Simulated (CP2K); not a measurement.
# HF/3-21G run of C3H4 (cyclopropene)

Aim: the vertical electron affinity of C3H4 (cyclopropene) at HF/3-21G, from 2 runs. 

The results are computed with CP2K 2026.2.

3 further runs of the same task are left out: 2 that didn't finish, 1 set aside as unsound or not needed.

**Measured values to compare with.**

From NIST CCCBDB, for the gas: dipole moment 0.45 D.

The runs below are set against these values where they give the same quantity.

## Step 1: The system as given

C3H4 has 7 atoms, charge 0, and is taken as a singlet. SMILES: `C1=CC1`. The coordinates come from a PBE0-D4/def2-TZVP relaxation.

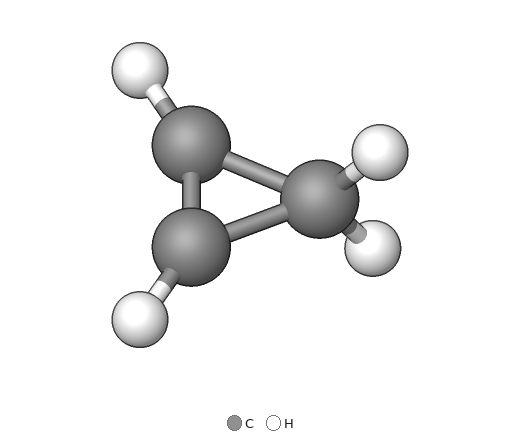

Viewed from a chosen angle; carbon grey, hydrogen white.

## Step 2: The energy at HF/3-21G

Input file calc.inp:

```
&GLOBAL
   PROJECT_NAME calc
   RUN_TYPE ENERGY
   PRINT_LEVEL MEDIUM
&END GLOBAL

&FORCE_EVAL
   METHOD QS
   &DFT
      BASIS_SET_FILE_NAME ./3_21g.basis
      POTENTIAL_FILE_NAME POTENTIAL
      &QS
         METHOD GAPW
         EPS_DEFAULT 1.0E-10
      &END QS
      &MGRID
         CUTOFF 280
         REL_CUTOFF 50
         NGRIDS 4
      &END MGRID
      # no periodic images
      &POISSON
         PERIODIC NONE
         POISSON_SOLVER WAVELET
      &END POISSON
      # SCF settings
      &SCF
         SCF_GUESS ATOMIC
         EPS_SCF 1.0E-06
         MAX_SCF 40
         &OT
            MINIMIZER DIIS
            PRECONDITIONER FULL_ALL
         &END OT
         &OUTER_SCF
            EPS_SCF 1.0E-06
            MAX_SCF 5
         &END OUTER_SCF
      &END SCF
      &XC
         &XC_FUNCTIONAL NONE
         &END XC_FUNCTIONAL
         &HF
            FRACTION 1
            &SCREENING
               EPS_SCHWARZ 1.0E-10
            &END SCREENING
            &MEMORY
               MAX_MEMORY 1050
            &END MEMORY
         &END HF
      &END XC
      # extra output
      &PRINT
         &MOMENTS
            PERIODIC F
            REFERENCE COM
            MAX_MOMENT 1
         &END MOMENTS
         &MO_CUBES
            NLUMO 1
            NHOMO -1
            WRITE_CUBE F
         &END MO_CUBES
         &LOWDIN ON
         &END LOWDIN
         &HIRSHFELD OFF
         &END HIRSHFELD
         &MO_MOLDEN ON
            NDIGITS 8
            NLUMO 1
         &END MO_MOLDEN
      &END PRINT
   &END DFT
   &SUBSYS
      &CELL
         ABC 12.9 12.9 12.9
         PERIODIC NONE
      &END CELL
      &COORD
         C      6.020450     6.071270     5.924245
         C      6.987510     6.878240     5.659655
         C      7.113640     6.122990     6.947355
         H      5.077450     5.628280     5.653835
         H      7.443200     7.602400     5.006545
         H      6.942980     6.637820     7.893455
         H      7.822550     5.297600     7.021305
      &END COORD
      &KIND C
         BASIS_SET 3-21G
         POTENTIAL ALL
         LEBEDEV_GRID 194
         RADIAL_GRID 100
      &END KIND
      &KIND H
         BASIS_SET 3-21G
         POTENTIAL ALL
         LEBEDEV_GRID 194
         RADIAL_GRID 100
      &END KIND
   &END SUBSYS
&END FORCE_EVAL
```

Command:

```bash
$ OMP_NUM_THREADS=1 cp2k.psmp -i calc.inp -o calc.out
```

Log:

```text
CP2K| version string:                                       CP2K version 2026.2
[...]
 GLOBAL| Method name                                                        CP2K
[...]
 GLOBAL| Run type                                                         ENERGY
[...]
 DFT| Spin restricted Kohn-Sham (RKS) calculation                            RKS
 DFT| Multiplicity                                                             1
[...]
 DFT| Charge                                                                   0
[...]
 QS| Method:                                                                GAPW
[...]
 QS| Density cutoff [a.u.]:                                                140.0
[...]
 QS| Relative density cutoff [a.u.]:                                        25.0
[...]
                             - Atoms:                                          7
[...]
                             - Spherical basis functions:                     35
[...]
 Number of electrons:                                                         22
[...]
     1 OT DIIS     0.15E+00    1.5     0.35467939      -108.9043824401 -1.09E+02
[...]
    27 OT DIIS     0.15E+00    1.0     0.00000060      -115.1621585637 -1.80E-10
  *** SCF run converged in    27 steps ***
[...]
  Overlap energy of the core charge distribution:               0.00001663054168
  Self energy of the core charge distribution:                -92.98013569263121
  Core Hamiltonian energy:                                    -19.58178927950096
  Hartree energy:                                              38.62208768252312
  Exchange-correlation energy:                                  0.00000000000000
  Hartree-Fock Exchange energy:                               -16.83778942365040
[...]
                     Mulliken Population Analysis
 #  Atom  Element  Kind  Atomic population                           Net charge
       1     C        1          6.258678                             -0.258678
       2     C        1          6.258680                             -0.258680
       3     C        1          6.370721                             -0.370721
       4     H        2          0.754325                              0.245675
       5     H        2          0.754328                              0.245672
       6     H        2          0.801636                              0.198364
       7     H        2          0.801633                              0.198367
 # Total charge                             22.000000                 -0.000000
[...]
  Dipole moment [Debye]
    X= -0.2440174E+00 Y=  0.1407743E+00 Z= -0.4624241E+00  Total=      0.5414776
[...]
 HOMO - LUMO gap [eV] :   14.620345
 ENERGY| Total FORCE_EVAL ( QS ) energy [hartree]           -115.162158563709198
[...]
```

It took 30 s on 1 thread of Arm Neoverse V2, shared host; peak memory 0.85 GiB.

## Step 3: The doublet anion

Input file mol.inp:

```
&GLOBAL
  PROJECT_NAME mol
  RUN_TYPE ENERGY
  PRINT_LEVEL MEDIUM
&END GLOBAL
&FORCE_EVAL
  METHOD QS
  &DFT
    BASIS_SET_FILE_NAME ./3_21g.basis
    POTENTIAL_FILE_NAME POTENTIAL
    CHARGE -1
    MULTIPLICITY 2
    LSD T
    &QS
      METHOD GAPW
      EPS_DEFAULT 1.0E-10
    &END QS
    &MGRID
      CUTOFF 280
      REL_CUTOFF 50
      NGRIDS 4
    &END MGRID
    &POISSON
      PERIODIC NONE
      POISSON_SOLVER WAVELET
    &END POISSON
    &SCF
      SCF_GUESS ATOMIC
      EPS_SCF 1.0E-06
      MAX_SCF 50
      &OT
        MINIMIZER DIIS
        PRECONDITIONER FULL_SINGLE_INVERSE
      &END OT
      &OUTER_SCF
        EPS_SCF 1.0E-06
        MAX_SCF 5
      &END OUTER_SCF
    &END SCF
    &XC
      &XC_FUNCTIONAL NONE
      &END XC_FUNCTIONAL
      &HF
        FRACTION 1
        &SCREENING
          EPS_SCHWARZ 1.0E-10
        &END SCREENING
        &MEMORY
          MAX_MEMORY 1050
        &END MEMORY
      &END HF
    &END XC
    &PRINT
      &MOMENTS
        PERIODIC F
        REFERENCE COM
        MAX_MOMENT 1
      &END MOMENTS
      &MO_CUBES
        NLUMO 5
        NHOMO -1
        WRITE_CUBE F
      &END MO_CUBES
      &LOWDIN ON
      &END LOWDIN
      &HIRSHFELD OFF
      &END HIRSHFELD
    &END PRINT
  &END DFT
  &SUBSYS
    &CELL
      ABC 12.9 12.9 12.9
      PERIODIC NONE
    &END CELL
    &COORD
      C      6.020450     6.071270     5.924245
      C      6.987510     6.878240     5.659655
      C      7.113640     6.122990     6.947355
      H      5.077450     5.628280     5.653835
      H      7.443200     7.602400     5.006545
      H      6.942980     6.637820     7.893455
      H      7.822550     5.297600     7.021305
    &END COORD
    &KIND C
      BASIS_SET 3-21G
      POTENTIAL ALL
      LEBEDEV_GRID 194
      RADIAL_GRID 100
    &END KIND
    &KIND H
      BASIS_SET 3-21G
      POTENTIAL ALL
      LEBEDEV_GRID 194
      RADIAL_GRID 100
    &END KIND
  &END SUBSYS
&END FORCE_EVAL
```

Command:

```bash
$ OMP_NUM_THREADS=1 cp2k.psmp -i mol.inp > mol.out 2>&1
```

Log:

```text
CP2K| version string:                                       CP2K version 2026.2
[...]
 GLOBAL| Method name                                                        CP2K
[...]
 GLOBAL| Run type                                                         ENERGY
[...]
 DFT| Spin unrestricted (spin-polarized) Kohn-Sham calculation               UKS
 DFT| Multiplicity                                                             2
[...]
 DFT| Charge                                                                  -1
[...]
 QS| Method:                                                                GAPW
[...]
 QS| Density cutoff [a.u.]:                                                140.0
[...]
 QS| Relative density cutoff [a.u.]:                                        25.0
[...]
                             - Atoms:                                          7
[...]
                             - Spherical basis functions:                     35
[...]
 Number of electrons:                                                         12
[...]
     1 OT DIIS     0.80E-01    1.6     0.34060219      -110.8223628899 -1.11E+02
[...]
     7 OT DIIS     0.80E-01    1.4     0.00000071      -115.0212828405 -1.35E-09
  *** SCF run converged in     7 steps ***
[...]
  Overlap energy of the core charge distribution:               0.00001663054168
  Self energy of the core charge distribution:                -92.98013569263121
  Core Hamiltonian energy:                                    -19.07477760250035
  Hartree energy:                                              38.55794576637847
  Exchange-correlation energy:                                  0.00000000000000
  Hartree-Fock Exchange energy:                               -17.16619210191126
[...]
                     Mulliken Population Analysis
 #  Atom  Element  Kind  Atomic population (alpha,beta) Net charge  Spin moment
       1     C        1         3.551352     2.889871    -0.441223     0.661481
       2     C        1         3.551386     2.889840    -0.441227     0.661546
       3     C        1         3.121225     3.274809    -0.396034    -0.153584
       4     H        2         0.426467     0.504001     0.069531    -0.077534
       5     H        2         0.426464     0.504001     0.069535    -0.077537
       6     H        2         0.461552     0.468738     0.069709    -0.007186
       7     H        2         0.461552     0.468739     0.069708    -0.007187
 # Total charge and spin       12.000000    11.000000    -1.000000     1.000000
[...]
  Dipole moment [Debye]
    X=  0.2070611E+00 Y= -0.1194079E+00 Z=  0.3923549E+00  Total=      0.4594289
[...]
 HOMO - LUMO gap [eV] :   14.808000
 ENERGY| Total FORCE_EVAL ( QS ) energy [hartree]           -115.021282840530660
[...]
```

It took 2.5 min on 1 thread of Arm Neoverse V2, shared host; peak memory 0.91 GiB.

## Step 4: Outcome

Level: HF/3-21G.

```
                                         quantity          value
                       singlet C3H4: total energy  -115.16216 Eh
                      singlet C3H4: dipole moment         0.54 D
                        singlet C3H4: HOMO energy       -9.71 eV
                        singlet C3H4: LUMO energy        4.91 eV
                      singlet C3H4: HOMO–LUMO gap       14.62 eV
                      doublet anion: total energy  -115.02128 Eh
doublet anion: HOMO energy (highest over α and β)        2.66 eV
 doublet anion: LUMO energy (lowest over α and β)       14.10 eV
                              doublet anion: ⟨S²⟩          0.765
vertical electron affinity (to the doublet anion)      -3.833 eV
```

In words: The anion lies 3.83 eV (370 kJ/mol) above the neutral: the electron isn't bound at this level, and such a value depends on the basis. Without diffuse functions anions come out too high. Hartree–Fock misses the correlation that binds many anions. At HF/3-21G: Experiment gives 0.45 D for the dipole moment (NIST CCCBDB), so the computed value is 0.09 D (20 %) too high. The HOMO (doublet anion) lies at positive energy, 2.66 eV: the electron is unbound at this level or held by a compact basis; values depend on the basis.
